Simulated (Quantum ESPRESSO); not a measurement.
# C (Diamond) under uniaxial strain along [110]

How do the gap, the valleys and the masses of C (Diamond) change under stress along [110]? The cell was relaxed beforehand at this level; its volume lies 1.1 % under that of the starting entry.

Main program and level: Quantum ESPRESSO 7.5; DFT PBEsol, scalar-relativistic, plane waves, GBRV ultrasoft pseudopotentials.

## Step 1: Starting point

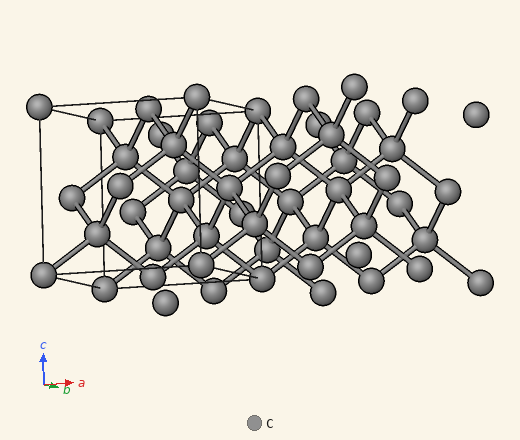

The cell as given, from a free direction (carbon grey). 2×2×1 cells are drawn. This picture shows the conventional cell, with its axes. Bonds to atoms that aren't drawn are left out. Some periodic images of atoms are drawn too.

## Step 2: Ground state

The ground state of the cell from which the strained cells are made.

Input file scf.in:

```
 &control
    calculation='scf',
    prefix='x',
    outdir='./tmp',
    pseudo_dir='./pseudo',
    tprnfor=.true.,
    tstress=.true.,
 /
 &system
    ibrav=0,
    nat=2,
    ntyp=1,
    ecutwfc=45.0,
    ecutrho=270.0,
    occupations='fixed',
    nbnd=6,
 /
 &electrons
    conv_thr=1.0d-12,
    mixing_beta=0.7,
    electron_maxstep=100,
 /
ATOMIC_SPECIES
 C      12.0110  C.upf
CELL_PARAMETERS angstrom
     0.000000000    1.777049355    1.777049355
     1.777049355    0.000000000    1.777049355
     1.777049355    1.777049355    0.000000000
ATOMIC_POSITIONS crystal
 C      0.500000000   0.500000000   0.500000000
 C      0.750000000   0.750000000   0.750000000
K_POINTS automatic
 8 8 8 0 0 0
```

Started as:

```
OMP_NUM_THREADS=1 mpirun -n 3 pw.x -nk 3 -in scf.in > scf.out
```

What it wrote:

```text
Program PWSCF v.7.5

     This program is part of the open-source Quantum ESPRESSO suite
     for quantum simulation of materials; please cite
         "P. Giannozzi et al., J. Phys.:Condens. Matter 21 395502 (2009);
         "P. Giannozzi et al., J. Phys.:Condens. Matter 29 465901 (2017);
         "P. Giannozzi et al., J. Chem. Phys. 152 154105 (2020);
     in publications or presentations arising from this work. More details at

     Message from routine setup:
[...]
Total force =     0.000000     Total SCF correction =     0.000000

     Computing stress (Cartesian axis) and pressure

          total   stress  (Ry/bohr**3)                   (kbar)     P=        0.31
[...]
-0.00000000   0.00000208  -0.00000000           -0.00        0.31       -0.00
  -0.00000000  -0.00000000   0.00000208           -0.00       -0.00        0.31

     Writing all to output data dir ./tmp/x.save/ :
     XML data file, charge density, pseudopotentials, collected wavefunctions

   JOB DONE.
[key lines of the parts left out:]
!    total energy              =     -22.94753184 Ry
convergence has been achieved in   8 iterations
```

Run time: 2.4 s. Hardware: 3 MPI ranks of Intel Xeon at 2.80GHz (Skylake/Cascade Lake), shared host; peak memory 0.08 GiB; 6.3 s of CPU time.

A gap read on the k-mesh alone can miss the band edges.

This step gave:

```
free energy                  : -312.2171 eV
energy per atom              : -156.1085 eV
volume per atom              : 5.612 Å³
pressure                     : 0.031 GPa
gap on the ground-state mesh : 4.037 eV
```

At this level the gap is 4.04 eV on the k-mesh of the self-consistent run, which can miss the band edges.

## Step 3: Cell, strain +0 %

The unstrained member of the series.

Edit scf.in of step 2 so:

```diff
@@ -14,7 +14,8 @@
     ecutrho=270.0,
-    occupations='fixed',
-    nbnd=6,
+    occupations='smearing',
+    smearing='gaussian',
+    degauss=0.001,
  /
  &electrons
-    conv_thr=1.0d-12,
+    conv_thr=1.0d-10,
     mixing_beta=0.7,
@@ -25,4 +26,4 @@
 CELL_PARAMETERS angstrom
-     0.000000000    1.777049355    1.777049355
-     1.777049355    0.000000000    1.777049355
+    -0.000020860    1.777070215    1.777094727
+     1.777070215   -0.000020860    1.777094727
      1.777049355    1.777049355    0.000000000
```

What it wrote:

```text
[banner, memory and clock lines left out]
Program PWSCF v.7.5

     Message from routine setup:
     using ibrav=0 with symmetry is DISCOURAGED, use correct ibrav instead

     G-vector sticks info

     bravais-lattice index     =            0
     lattice parameter (alat)  =       4.7492  a.u.
     unit-cell volume          =      75.7437 (a.u.)^3
     number of atoms/cell      =            2
     number of atomic types    =            1
[...]
Total force =     0.000005     Total SCF correction =     0.000000

     Computing stress (Cartesian axis) and pressure

          total   stress  (Ry/bohr**3)                   (kbar)     P=        0.09
   0.00000088   0.00000093  -0.00000000            0.13        0.14       -0.00
   0.00000093   0.00000088   0.00000000            0.14        0.13        0.00
  -0.00000000  -0.00000000   0.00000001           -0.00       -0.00        0.00

     XML data file, charge density, pseudopotentials, collected wavefunctions
[key lines of the parts left out:]
!    total energy              =     -22.94753184 Ry
the Fermi energy is    16.0223 ev
convergence has been achieved in   7 iterations
```

Wall time 3.6 s (3 MPI ranks); peak memory 0.08 GiB; 10 s of CPU time.

The pressure is 0.01 GPa.

The run ends at a pressure of 0.01 GPa.

## Step 4: Band edges, strain +0 %

Central differences along 13 directions give the curvature at each extremum. Two step lengths are used, which the caption names.

Input file bands.in:

```
 &control
  verbosity = 'high'
    calculation='bands',
    prefix='x',
    outdir='./tmp',
    pseudo_dir='./pseudo',
 /
 &system
  nbnd = 12
    ibrav=0,
    nat=2,
    ntyp=1,
    ecutwfc=45.0,
    ecutrho=270.0,
    occupations='smearing',
    smearing='gaussian',
    degauss=0.001,
 /
 &electrons
  diago_full_acc = .true.
  diago_thr_init = 1.0d-9
    conv_thr=1.0d-10,
    mixing_beta=0.7,
    electron_maxstep=100,
 /
ATOMIC_SPECIES
 C      12.0110  C.upf
CELL_PARAMETERS angstrom
    -0.000020860    1.777070215    1.777094727
     1.777070215   -0.000020860    1.777094727
     1.777049355    1.777049355    0.000000000
ATOMIC_POSITIONS crystal
 C      0.500000000   0.500000000   0.500000000
 C      0.750000000   0.750000000   0.750000000
K_POINTS crystal
 212
   0.000000000  0.367315153  0.367315153 1
  -0.000000133  0.378628333  0.378628201 1
   0.011313180  0.367315020  0.378628201 1
   0.011313336  0.378628489  0.367315153 1
   0.007999533  0.375314686  0.383314218 1
  -0.007999720  0.375314873  0.367315153 1
   0.007999643  0.383314516  0.375314686 1
  -0.007999831  0.367315043  0.375314686 1
      [... 204 more points cut here ...]
```

Started as:

```
OMP_NUM_THREADS=1 mpirun -n 3 pw.x -nk 3 -in bands.in > bands.out
```

What it wrote:

```text
[banner, memory and clock lines left out]
Program PWSCF v.7.5

     Atomic positions and unit cell read from directory:
     ./tmp/x.save/

     Message from routine setup:
     using ibrav=0 with symmetry is DISCOURAGED, use correct ibrav instead

     G-vector sticks info

     bravais-lattice index     =            0
     lattice parameter (alat)  =       4.7492  a.u.
     unit-cell volume          =      75.7437 (a.u.)^3
     number of atoms/cell      =            2
     number of atomic types    =            1
     number of electrons       =         8.00
[...]
35.5859  36.9459  46.8961  47.5558

          k = 0.5195 0.0160-0.0000 (   387 PWs)   bands (ev):

    -3.2212   5.1702   7.7440   7.7542  17.5777  20.3027  28.5383  28.5593
    35.4424  36.8739  46.3816  47.7514

          k = 0.5195 0.0000 0.0160 (   387 PWs)   bands (ev):

    -3.2212   5.1702   7.7440   7.7541  17.5777  20.3027  28.5380  28.5597
    35.4424  36.8739  46.3817  47.7512

     [... levels at further points cut ...]
          k = 0.0527 0.0158-0.0185 (   377 PWs)   bands (ev):

    -8.0675  13.1588  13.2971  13.4342  19.0939  19.3616  19.3914  27.1923
    32.7378  38.2808  39.6667  40.8820

     XML data file, pseudopotentials, collected wavefunctions
```

The job ended after 6.6 s (3 MPI ranks; peak memory 0.09 GiB).

Principal masses from central differences at 0.008 and 0.03 1/Å; none where several bands meet, where no mass tensor could be fitted or where the gap at the point is too small for a parabola; 0.04 and 0.08 1/Å away from Γ, extrapolated to zero step, since the plane-wave count jumps with k; further search points (duplicates, points on the flank of a listed extremum, points without a mass tensor) are left out. Band extrema:

| band | point | k1 | k2 | k3 | valleys in the zone | degeneracy | E - E_VBM (eV) | direct gap there (eV) | m1 (m_e) | m2 (m_e) | m3 (m_e) | DOS mass of one valley (m_e) | conductivity mass (m_e) | non-parabolicity (1/eV) |
| --- | --- | --- | --- | --- | --- | --- | --- | --- | --- | --- | --- | --- | --- | --- |
| conduction | (0,0.37,0.37) | 0 | 0.3673 | 0.3673 | 6 | 1 | 4.035 | 9.799 | 0.286 | 0.286 | 1.62 | 0.51 | 0.394 | - |
| valence | Γ | 0 | 0 | 0 | 1 | 3 | 0 | 5.567 | - | - | - | - | - | - |

The gap is 4.035 eV.

## Step 5: Cell, strain -0.5 %

The strain along the axis is imposed. The two axes across it are adjusted in a few runs until their stresses vanish, with the ions relaxed where symmetry leaves them free; the last run is shown.

Input file relax.in:

```
 &control
    calculation='relax',
    prefix='x',
    outdir='./tmp',
    pseudo_dir='./pseudo',
    tprnfor=.true.,
    tstress=.true.,
    forc_conv_thr=1.5d-04,
    etot_conv_thr=1.0d-06,
    nstep=40,
 /
 &system
    ibrav=0,
    nat=2,
    ntyp=1,
    ecutwfc=45.0,
    ecutrho=270.0,
    occupations='smearing',
    smearing='gaussian',
    degauss=0.001,
 /
 &electrons
    conv_thr=1.0d-10,
    mixing_beta=0.7,
    electron_maxstep=100,
 /
 &ions
 /
ATOMIC_SPECIES
 C      12.0110  C.upf
CELL_PARAMETERS angstrom
    -0.004505277    1.772669386    1.778239890
     1.772669386   -0.004505277    1.778239890
     1.768164108    1.768164108    0.000000000
ATOMIC_POSITIONS crystal
 C      0.500000000   0.500000000   0.500000000
 C      0.750000000   0.750000000   0.750000000
K_POINTS automatic
 8 8 8 0 0 0
```

Started as:

```
OMP_NUM_THREADS=1 mpirun -n 3 pw.x -nk 3 -in relax.in > relax.out
```

What it wrote:

```text
[banner, memory and clock lines left out]
Program PWSCF v.7.5

     Message from routine setup:
     using ibrav=0 with symmetry is DISCOURAGED, use correct ibrav instead

     G-vector sticks info

     bravais-lattice index     =            0
     lattice parameter (alat)  =       4.7449  a.u.
     unit-cell volume          =      75.4171 (a.u.)^3
     number of atoms/cell      =            2
     number of atomic types    =            1
[...]
bfgs converged in   3 scf cycles and   2 bfgs steps
     (criteria: energy <  1.0E-06 Ry, force <  1.5E-04 Ry/Bohr)

     End of BFGS Geometry Optimization

     Final energy             =     -22.9474480309 Ry

     File ./tmp/x.bfgs deleted, as requested
Begin final coordinates

ATOMIC_POSITIONS (crystal)
C                0.4999196811        0.4999196811        0.5000803189
C                0.7500803189        0.7500803189        0.7499196811
End final coordinates

     XML data file, charge density, pseudopotentials, collected wavefunctions
[key lines of the parts left out:]
!    total energy              =     -22.94744803 Ry
the Fermi energy is    16.1222 ev
convergence has been achieved in   4 iterations
```

Run time: 6 s. Hardware: 3 MPI ranks; peak memory 0.21 GiB.

No atom moved by 0.005 Å in the relaxation.

With a free strain of +0.01 % and +0.07 %, built into this cell, the stress on the free axes is gone.

## Step 6: Band edges, strain -0.5 %

Input file bands.in:

```
 &control
  verbosity = 'high'
    calculation='bands',
    prefix='x',
    outdir='./tmp',
    pseudo_dir='./pseudo',
 /
 &system
  nbnd = 12
    ibrav=0,
    nat=2,
    ntyp=1,
    ecutwfc=45.0,
    ecutrho=270.0,
    occupations='smearing',
    smearing='gaussian',
    degauss=0.001,
 /
 &electrons
  diago_full_acc = .true.
  diago_thr_init = 1.0d-9
    conv_thr=1.0d-10,
    mixing_beta=0.7,
    electron_maxstep=100,
 /
 ATOMIC_SPECIES
 C      12.0110  C.upf
CELL_PARAMETERS angstrom
    -0.004505277    1.772669386    1.778239890
     1.772669386   -0.004505277    1.778239890
     1.768164108    1.768164108    0.000000000
ATOMIC_POSITIONS crystal
 C      0.499919681   0.499919681   0.500080319
 C      0.750080319   0.750080319   0.749919681
K_POINTS crystal
 318
   0.000543846  0.367165681  0.367709527 1
   0.000515165  0.378450845  0.378966009 1
   0.011829010  0.367136999  0.378966009 1
   0.011864473  0.378486308  0.367709527 1
   0.008503381  0.375125216  0.383628597 1
  -0.007456251  0.375165778  0.367709527 1
   0.008528457  0.383150389  0.375669062 1
  -0.007481327  0.367140605  0.375669062 1
      [... 310 more points cut here ...]
```

Started as:

```
OMP_NUM_THREADS=1 mpirun -n 3 pw.x -nk 3 -in bands.in > bands.out
```

What it wrote:

```text
[banner, memory and clock lines left out]
Program PWSCF v.7.5

     Atomic positions and unit cell read from directory:
     ./tmp/x.save/

     Message from routine setup:
     using ibrav=0 with symmetry is DISCOURAGED, use correct ibrav instead

     G-vector sticks info

     bravais-lattice index     =            0
     lattice parameter (alat)  =       4.7449  a.u.
     unit-cell volume          =      75.4171 (a.u.)^3
     number of atoms/cell      =            2
     number of atomic types    =            1
     number of electrons       =         8.00
[...]
35.7698  37.1132  47.0020  47.6874

          k = 0.5201 0.0181-0.0000 (   387 PWs)   bands (ev):

    -3.1785   5.2550   7.7824   7.8029  17.6413  20.3794  28.6484  28.7002
    35.6345  37.0423  46.4585  47.9294

          k = 0.5201 0.0021 0.0160 (   387 PWs)   bands (ev):

    -3.1800   5.2586   7.7888   7.7932  17.6414  20.3798  28.6260  28.7352
    35.6276  37.0399  46.4935  47.8788

     [... levels at further points cut ...]
          k = 0.0176-0.0193-0.0185 (   369 PWs)   bands (ev):

    -8.0911  13.4467  13.5486  13.5926  19.1687  19.2720  19.2848  27.3415
    32.7955  39.5780  39.7564  40.9118

     XML data file, pseudopotentials, collected wavefunctions
```

It took 7.9 s on 3 MPI ranks; peak memory 0.21 GiB.

Principal masses from central differences at 0.008 and 0.03 1/Å; none where several bands meet, where no mass tensor could be fitted or where the gap at the point is too small for a parabola; 0.04 and 0.08 1/Å away from Γ, extrapolated to zero step, since the plane-wave count jumps with k; further search points (duplicates, points on the flank of a listed extremum, points without a mass tensor) are left out; none for the valence maximum, since another band lies close below it and the curvature changes within a few kT or between the two step lengths. Band extrema:

| band | point | k1 | k2 | k3 | valleys in the zone | degeneracy | E - E_VBM (eV) | direct gap there (eV) | m1 (m_e) | m2 (m_e) | m3 (m_e) | DOS mass of one valley (m_e) | conductivity mass (m_e) | non-parabolicity (1/eV) |
| --- | --- | --- | --- | --- | --- | --- | --- | --- | --- | --- | --- | --- | --- | --- |
| conduction | (0,0.37,0.37) | 5.00e-4 | 0.3672 | 0.3677 | 4 | 1 | 3.993 | 9.817 | 0.285 | 0.286 | 1.62 | 0.51 | 0.394 | - |
| conduction | (0.37,0.37,0) | 0.367 | 0.367 | 0 | 2 | 1 | 4.064 | 9.794 | 0.273 | 0.301 | 1.65 | 0.513 | 0.395 | - |
| valence | Γ | 0 | 0 | 0 | 1 | 1 | 0 | 5.469 | - | - | - | - | - | - |

The gap is 3.993 eV, -42 meV against the first member of the series.

## Step 7: Cell, strain +0.5 %

Edit relax.in of step 5 so:

```diff
@@ -31,5 +31,5 @@
 CELL_PARAMETERS angstrom
-    -0.004505277    1.772669386    1.778239890
-     1.772669386   -0.004505277    1.778239890
-     1.768164108    1.768164108    0.000000000
+     0.004462187    1.781472415    1.775950472
+     1.781472415    0.004462187    1.775950472
+     1.785934602    1.785934602    0.000000000
 ATOMIC_POSITIONS crystal
```

Started as:

```
OMP_NUM_THREADS=1 mpirun -n 3 pw.x -nk 3 -in relax.in > relax.out
```

What it wrote:

```text
[banner, memory and clock lines left out]
Program PWSCF v.7.5

     Message from routine setup:
     using ibrav=0 with symmetry is DISCOURAGED, use correct ibrav instead

     G-vector sticks info

     bravais-lattice index     =            0
     lattice parameter (alat)  =       4.7536  a.u.
     unit-cell volume          =      76.0699 (a.u.)^3
     number of atoms/cell      =            2
     number of atomic types    =            1
[...]
bfgs converged in   3 scf cycles and   2 bfgs steps
     (criteria: energy <  1.0E-06 Ry, force <  1.5E-04 Ry/Bohr)

     End of BFGS Geometry Optimization

     Final energy             =     -22.9474667208 Ry

     File ./tmp/x.bfgs deleted, as requested
Begin final coordinates

ATOMIC_POSITIONS (crystal)
C                0.5000728877        0.5000728877        0.4999271123
C                0.7499271123        0.7499271123        0.7500728877
End final coordinates

     XML data file, charge density, pseudopotentials, collected wavefunctions
[key lines of the parts left out:]
!    total energy              =     -22.94746672 Ry
the Fermi energy is    15.9372 ev
convergence has been achieved in   4 iterations
```

Run time: 6.3 s. Hardware: 3 MPI ranks; peak memory 0.21 GiB; 18 s of CPU time.

No atom moved by 0.005 Å in the relaxation.

With a free strain of -0.00 % and -0.06 %, built into this cell, the stress on the free axes is gone.

## Step 8: Band edges, strain +0.5 %

Input file bands.in:

```
 &control
  verbosity = 'high'
    calculation='bands',
    prefix='x',
    outdir='./tmp',
    pseudo_dir='./pseudo',
 /
 &system
  nbnd = 12
    ibrav=0,
    nat=2,
    ntyp=1,
    ecutwfc=45.0,
    ecutrho=270.0,
    occupations='smearing',
    smearing='gaussian',
    degauss=0.001,
 /
 &electrons
  diago_full_acc = .true.
  diago_thr_init = 1.0d-9
    conv_thr=1.0d-10,
    mixing_beta=0.7,
    electron_maxstep=100,
 /
 ATOMIC_SPECIES
 C      12.0110  C.upf
CELL_PARAMETERS angstrom
     0.004462187    1.781472415    1.775950472
     1.781472415    0.004462187    1.775950472
     1.785934602    1.785934602    0.000000000
ATOMIC_POSITIONS crystal
 C      0.500072888   0.500072888   0.499927112
 C      0.749927112   0.749927112   0.750072888
K_POINTS crystal
 318
  -0.000541664  0.366402473  0.365860810 1
  -0.000513256  0.377743679  0.377230423 1
   0.010799542  0.366430880  0.377230423 1
   0.010764388  0.377708525  0.365860810 1
   0.007497867  0.374442004  0.381939870 1
  -0.008541020  0.374401830  0.365860810 1
   0.007473009  0.382416503  0.373900340 1
  -0.008516163  0.366427331  0.373900340 1
      [... 310 more points cut here ...]
```

Started as:

```
OMP_NUM_THREADS=1 mpirun -n 3 pw.x -nk 3 -in bands.in > bands.out
```

What it wrote:

```text
[banner, memory and clock lines left out]
Program PWSCF v.7.5

     Atomic positions and unit cell read from directory:
     ./tmp/x.save/

     Message from routine setup:
     using ibrav=0 with symmetry is DISCOURAGED, use correct ibrav instead

     G-vector sticks info

     bravais-lattice index     =            0
     lattice parameter (alat)  =       4.7536  a.u.
     unit-cell volume          =      76.0699 (a.u.)^3
     number of atoms/cell      =            2
     number of atomic types    =            1
     number of electrons       =         8.00
[...]
35.3923  36.7765  46.7390  47.4035

          k = 0.5174 0.0140-0.0000 (   387 PWs)   bands (ev):

    -3.2906   5.1221   7.7164   7.7168  17.5150  20.2509  28.3480  28.4415
    35.2399  36.7021  46.2692  47.5922

          k = 0.5174-0.0021 0.0160 (   387 PWs)   bands (ev):

    -3.2892   5.1186   7.7092   7.7271  17.5149  20.2506  28.3556  28.4213
    35.2471  36.7045  46.2320  47.6306

     [... levels at further points cut ...]
          k = 0.0173-0.0197-0.0185 (   385 PWs)   bands (ev):

    -8.1312  13.3082  13.3829  13.4293  18.9889  19.0302  19.1588  26.9887
    32.5273  39.3113  39.4915  40.7155

     XML data file, pseudopotentials, collected wavefunctions
```

It took 7.8 s on 3 MPI ranks; peak memory 0.21 GiB.

Principal masses from central differences at 0.008 and 0.03 1/Å; none where several bands meet, where no mass tensor could be fitted or where the gap at the point is too small for a parabola; 0.04 and 0.08 1/Å away from Γ, extrapolated to zero step, since the plane-wave count jumps with k; further search points (duplicates, points on the flank of a listed extremum, points without a mass tensor) are left out; none for the valence maximum, since another band lies close below it and the curvature changes within a few kT or between the two step lengths. Band extrema:

| band | point | k1 | k2 | k3 | valleys in the zone | degeneracy | E - E_VBM (eV) | direct gap there (eV) | m1 (m_e) | m2 (m_e) | m3 (m_e) | DOS mass of one valley (m_e) | conductivity mass (m_e) | non-parabolicity (1/eV) |
| --- | --- | --- | --- | --- | --- | --- | --- | --- | --- | --- | --- | --- | --- | --- |
| conduction | (0,0.37,0.37) | -5.00e-4 | 0.3664 | 0.3659 | 4 | 1 | 4.019 | 9.763 | 0.286 | 0.286 | 1.63 | 0.51 | 0.394 | - |
| conduction | (0.37,0.37,0) | 0.3677 | 0.3677 | 0 | 2 | 1 | 3.942 | 9.694 | 0.273 | 0.3 | 1.62 | 0.51 | 0.394 | - |
| valence | Γ | 0 | 0 | 0 | 1 | 1 | 0 | 5.468 | - | - | - | - | - | - |

The gap is 3.942 eV, -93 meV against the first member of the series.

(Continued in part 2 of 3.)

[Launcher and loader lines and one remark on files are left out of these logs.]

[Logs are printed without paths, hosts, clocks, repeated set-up lines and the standing remarks that a program may print on its own settings, such as how far it seeks lower states.]

[Hosts, paths, dates, database ids (printed as entryN), source tags and the programs' standing remarks are cut or masked in the printed files.]
